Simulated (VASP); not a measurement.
# Density of states of MoP

MoP (space group P6̄m2, No. 187); a = 3.199 Å and c = 3.182 Å. A PBEsol calculation by VASP (12 × 12 × 10 k-points). The cell was relaxed with PBEsol. Zero is the Fermi level.

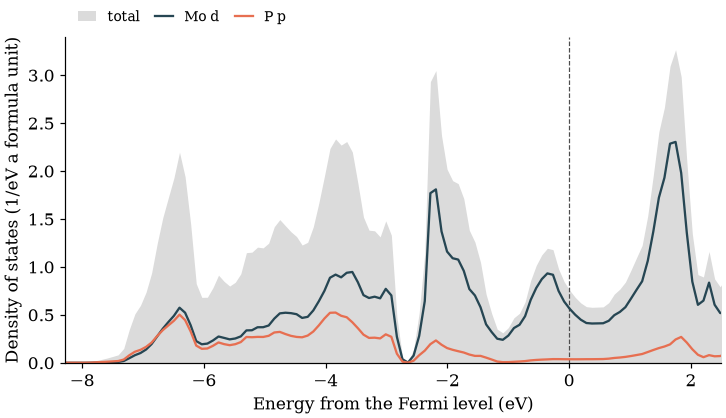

At the Fermi level there are 0.76 states per eV and formula unit; within 0.3 eV of it the states are mostly Mo d (about 75 %). The filled states reach without a break from zero down to about −7.8 eV and hold 9 electrons a formula unit; taken together they are mainly Mo d (about 45 %). The run's other 10 electrons a formula unit lie deeper. Shares are parts of the total, and like the curves by orbital they count only what lies inside spheres round the atoms. Spin–orbit coupling isn't included.

Run time: 8.2 s on 2 MPI ranks of Intel Xeon 6975P-C (Granite Rapids), shared host (VASP, SCF and DOS, PBEsol, MoP, 2 atoms, k-mesh 12×12×10, cutoff 400 eV).
